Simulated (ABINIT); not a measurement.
# Quasiparticle gap of WO3 (Pm-3m) in ABINIT, part 3 of 3

How does a plane-wave GW calculation on WO3 (Pm-3m) run from the first input to the gap?

ABINIT 10.8.3; LDA and many-body steps on it, plane waves. Known limits of the many-body steps: not at the basis limit; no spin-orbit coupling; coarse k mesh.

So far. Step 4 (Empty states on the mesh, 4×4×4 mesh, 188 bands): On this mesh the gap is 0.538 eV. Step 5 (Screening, 4×4×4 mesh, 180 bands, screening to 225.9 eV): Local fields lower ε∞ by 4 %. On a Γ-centred mesh this coarse the value itself is usually too large, while a short band sum pulls it down.

## 6. Self-energy, 4×4×4 mesh, 180 bands, screening to 225.9 eV

The self-energy is evaluated for the states that the input lists, and the levels follow from it, in one-shot runs by the linearised quasiparticle equation.

This step: G0W0 on LDA, plane waves, norm-conserving pseudopotentials.

run.abi reads:

```
acell 3*1.0 Angstrom
rprim 
  3.806204750000 0.000000000000 0.000000000000
  0.000000000000 3.806204750000 0.000000000000
  0.000000000000 0.000000000000 3.806204750000
ntypat 2
znucl 74 8
natom 4
typat 1 2 2 2
xred 
  0.000000000000 0.000000000000 0.000000000000
  0.000000000000 0.000000000000 0.500000000000
  0.000000000000 0.500000000000 0.000000000000
  0.500000000000 0.000000000000 0.000000000000
pp_dirpath "pseudos"
pseudos "W.upf, O.upf"
ecut 36
ngkpt 4 4 4
nshiftk 1
shiftk 0 0 0
kptopt 1
chksymbreak 0
istwfk *1
occopt 1
irdwfk 1
optdriver 4
nband 180
gwcalctyp 0
ecutsigx 36
symsigma 1
nkptgw 4
kptgw 
  0.5000000000 0.5000000000 0.5000000000
  0.0000000000 0.0000000000 0.0000000000
  0.5000000000 0.0000000000 0.0000000000
  0.5000000000 0.5000000000 0.0000000000
bdgw 
  14 19
  14 19
  15 19
  14 18
ecuteps 8.3
irdscr 1
ppmodel 1
indata_prefix "in"
outdata_prefix "out"
tmpdata_prefix "tmp"
```

Command:

```
$ OMP_NUM_THREADS=1 mpirun -n 4 abinit run.abi > log
```

Numbers of over 12 decimals in the logs are rounded to 6 here.

Output:

```text
.Version 10.8.3 of ABINIT. v10.8.2 released Aug 2026.

 Symmetries : space group Pm -3 m (#221); Bravais cP (primitive cubic)
[... echo of the input left out ...]
== DATASET  1 ==================================================================
-   mpi_nproc: 4, omp_nthreads: 1 (-1 if OMP is not activated)

--- !DatasetInfo
iteration_state: {dtset: 1, }
dimensions: {natom: 4, nkpt: 10, mband: 180, nsppol: 1, nspinor: 1, nspden: 1, mpw: 3887, }
cutoff_energies: {ecut:  36.0, pawecutdg:  -1.0, }
electrons: {nelect:   3.20000000E+01, charge:   0.00000000E+00, occopt:   1.00000000E+00, tsmear:   1.00000000E-02, }

 SIGMA: Calculation of the GW corrections

 Based on a program developped by R.W. Godby, V. Olevano, G. Onida, and L. Reining.
 Incorporated in ABINIT by V. Olevano, G.-M. Rignanese, and M. Torrent.
.Using double precision arithmetic ; gwpc =  8

[... cell and pseudopotentials left out ...]
--------------------------------------------------------------------------------

 ==== K-mesh for the wavefunctions ====
 Number of points in the irreducible wedge :    10
[... list of points left out ...]
 Together with 48 symmetry operations and time-reversal symmetry
 yields    64 points in the full Brillouin Zone.

 ==== Q-mesh for screening function ====
 Number of points in the irreducible wedge :    10
[... list of points left out ...]
 Together with 48 symmetry operations and time-reversal symmetry
 yields    64 points in the full Brillouin Zone.

 vcoul_init : cutoff-mode = AUXILIARY_FUNCTION
 q-points for optical limit:   1
     1)      0.000010    0.000020    0.000030
 setmesh: FFT mesh size selected  =    40x   40x   40
          total number of points  =        64000

 Number of electrons calculated from density =   32.0000; Expected =   32.0000
 average of density, n =  0.085996
 r_s =    1.4054
 omega_plasma =   28.2875 [eV]

 === KS Band Gaps ===
  >>>> For spin  1
   Minimum direct gap =   1.6020 [eV], located at k-point      :   0.0000  0.0000  0.0000
   Fundamental gap    =   0.5376 [eV], Top of valence bands at :   0.5000  0.5000  0.5000
                                       Bottom of conduction at :   0.0000  0.0000  0.0000
 SIGMA fundamental parameters:
 PLASMON POLE MODEL  1
 number of plane-waves for SigmaX                 3887
 number of plane-waves for SigmaC and W            437
 number of plane-waves for wavefunctions          3887
 number of bands                                   180
 number of independent spin polarizations            1
 number of spinorial components                      1
 number of k-points in IBZ                          10
 number of q-points in IBZ                          10
 number of symmetry operations                      48
 number of k-points in BZ                           64
 number of q-points in BZ                           64
 number of frequencies for dSigma/dE                 9
 frequency step for dSigma/dE [eV]                0.25
 number of omega for Sigma on real axis              0
 max omega for Sigma on real axis  [eV]           0.00
 zcut for avoiding poles [eV]                     0.10

 EPSILON^-1 parameters (SCR file):
 dimension of the eps^-1 matrix on file            437
 dimension of the eps^-1 matrix used               437
 number of plane-waves for wavefunctions          3887
 number of bands                                   180
 number of q-points in IBZ                          10
 number of frequencies                               2
 number of real frequencies                          1
 number of imag frequencies                          1

 matrix elements of self-energy operator (all in [eV])

 Perturbative Calculation

--- !SelfEnergy_ee
iteration_state: {dtset: 1, }
kpoint     : [   0.500,    0.500,    0.500, ]
spin       : 1
KS_gap     :    5.462
QP_gap     :    6.527
Delta_QP_KS:    1.065
data: !SigmaeeData |
     Band     E0 <VxcDFT>   SigX SigC(E0)      Z dSigC/dE  Sig(E)    E-E0       E
       14   3.469 -20.303 -25.341   4.958   0.740  -0.351 -20.362  -0.059   3.410
       15   3.469 -20.303 -25.341   4.958   0.740  -0.351 -20.362  -0.059   3.410
       16   3.469 -20.303 -25.341   4.958   0.740  -0.351 -20.362  -0.059   3.410
       17   8.931 -19.316 -12.406  -5.578   0.755  -0.324 -18.310   1.006   9.937
       18   8.931 -19.316 -12.406  -5.578   0.755  -0.324 -18.310   1.006   9.937
       19   8.931 -19.316 -12.406  -5.578   0.755  -0.324 -18.310   1.006   9.937

--- !SelfEnergy_ee
iteration_state: {dtset: 1, }
kpoint     : [   0.000,    0.000,    0.000, ]
spin       : 1
KS_gap     :    1.602
QP_gap     :    2.547
Delta_QP_KS:    0.945
data: !SigmaeeData |
     Band     E0 <VxcDFT>   SigX SigC(E0)      Z dSigC/dE  Sig(E)    E-E0       E
       14   2.405 -20.293 -25.248   4.757   0.751  -0.332 -20.442  -0.148   2.256
       15   2.405 -20.293 -25.248   4.757   0.751  -0.332 -20.442  -0.148   2.256
       16   2.405 -20.293 -25.248   4.757   0.751  -0.332 -20.442  -0.148   2.256
       17   4.007 -16.564 -11.423  -4.148   0.802  -0.247 -15.768   0.796   4.803
[...]
--- !SelfEnergy_ee
iteration_state: {dtset: 1, }
kpoint     : [   0.500,    0.000,    0.000, ]
spin       : 1
KS_gap     :    1.677
QP_gap     :    2.620
Delta_QP_KS:    0.944
data: !SigmaeeData |
     Band     E0 <VxcDFT>   SigX SigC(E0)      Z dSigC/dE  Sig(E)    E-E0       E
[...]
--- !SelfEnergy_ee
iteration_state: {dtset: 1, }
kpoint     : [   0.500,    0.500,    0.000, ]
spin       : 1
KS_gap     :    4.095
QP_gap     :    5.109
Delta_QP_KS:    1.014
data: !SigmaeeData |
     Band     E0 <VxcDFT>   SigX SigC(E0)      Z dSigC/dE  Sig(E)    E-E0       E
       14   1.538 -18.124 -23.545   5.117   0.741  -0.350 -18.349  -0.225   1.313
       15   1.538 -18.124 -23.545   5.117   0.741  -0.350 -18.349  -0.225   1.313
       16   3.457 -20.279 -25.320   4.958   0.740  -0.351 -20.340  -0.061   3.396
       17   7.552 -19.398 -13.708  -4.440   0.762  -0.313 -18.445   0.953   8.505
       18   7.552 -19.398 -13.708  -4.440   0.762  -0.313 -18.445   0.953   8.505

== END DATASET(S) ==============================================================
================================================================================

 -outvars: echo values of variables after computation  --------
           etotal      0.0000000000E+00
            nband         180
             nkpt          10
          spgroup         221
 [... the other variables as echoed above ...]

 Calculation completed.
```

Run time: 2.1 min. Hardware: 4 MPI ranks of Arm Neoverse V1, shared host; peak memory 1.7 GiB; 8.3 min of CPU time.

Numbers from this step:

```yaml
g0w0_gap_on_the_mesh: 1.393 eV
starting_gap_on_the_mesh: 0.5376 eV
k_of_the_valence_top: 0.5, 0.5, 0.5
k_of_the_conduction_bottom: 0, 0, 0
z_at_the_valence_top: 0.74
z_at_the_conduction_bottom: 0.802
least_direct_g0w0_gap_on_the_computed_points: 2.547 eV
```

The gap on the mesh goes from 0.54 eV to 1.39 eV, a correction of +0.86 eV.

Limits: finite bands, cutoff and mesh; no spin-orbit coupling; coarse k mesh. v1 is the top filled band, c1 the lowest empty one. Levels before and after the correction, in eV, zero at the valence-band top of each column:

```tsv
	conduction bottom	valence top
Kohn-Sham	0.54	0.00
G0W0	1.39	0.00
```

```tsv
	level	energy (eV)
Kohn-Sham	(0.5 0.5 0.5) v3-v1	0.000
Kohn-Sham	(0.5 0.5 0.5) c1-c3	5.462
Kohn-Sham	Γ v3-v1	-1.064
Kohn-Sham	Γ c1-c3	0.538
G0W0	(0.5 0.5 0.5) v3-v1	0.000
G0W0	(0.5 0.5 0.5) c1-c3	6.527
G0W0	Γ v3-v1	-1.154
G0W0	Γ c1-c3	1.393
```

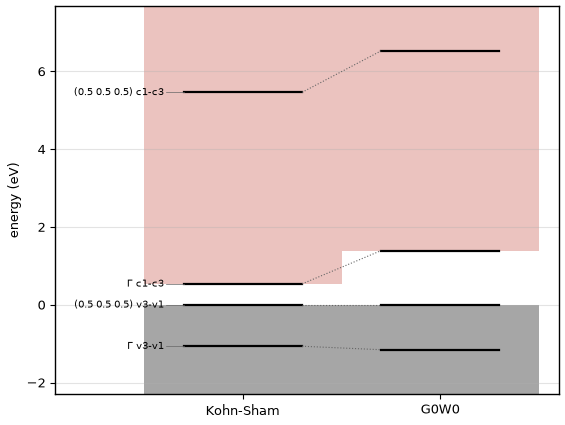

Levels before and after the correction. Shaded: valence and conduction bands.

## 7. Where the time went

Times are wall times on 4 MPI ranks of Arm Neoverse V1, shared host, good to a factor of about two.

```tsv
step	time	share	memory (GiB)
ground state	20 s	5 %	0.3
bands along the symmetry lines	22 s	5 %	0.32
empty states on the mesh	2 min	27 %	3.4
screening	2.6 min	36 %	1.6
self-energy	2.1 min	28 %	1.7
```

## 8. Outcome

| Item | Value |
| --- | --- |
| LDA gap | 0.54 eV, indirect |
| G0W0 gap on the mesh | 1.39 eV |
| GW settings | 4×4×4 mesh, 180 bands, screening to 225.9 eV, Godby-Needs plasmon pole |
| known limits | not at the basis limit; no spin-orbit coupling; coarse k mesh |

G0W0 moves the gap on the mesh from 0.54 eV to 1.39 eV (+0.86 eV), with Z of 0.74 and 0.80 at the edges. Local fields lower the RPA ε∞ on this mesh from 17.27 to 16.52; a Γ-centred mesh this coarse tends to raise both, most where the direct gap is narrow, while a short band sum lowers them. Bands and cutoff are finite, so the gap is not at the basis limit. The miss can reach some tenths of an eV and take either sign; the mesh is an error of its own. The 4×4×4 mesh is coarse for this cell, which bears on the long-range parts of exchange and screening. The many-body steps are scalar-relativistic: spin-orbit coupling is not in them.

[Paths, hosts, dates, memory and timing lines, banners, echoed tables and standing remarks are left out of the program output.]

[Logs are printed without paths, hosts, clocks, repeated set-up lines and the standing remarks that a program may print on its own settings, such as how far it seeks lower states.]

[Runs of the session that timed out or met a known fault of the program may be left out.]

[Hosts, paths, dates, database ids (printed as entryN), source tags and the programs' standing remarks are cut or masked in the printed files.]

[G0W0 gaps are taken among the corrected bands and points alone; a level outside them can change the order at an edge.]

[Where the unnamed code stands beside ABINIT at settings called matched, ABINIT's density can come from a denser mesh and the files from another edition; pairs whose starting gaps differed by over 0.03 eV were left out, so agreement reads better than it is.]
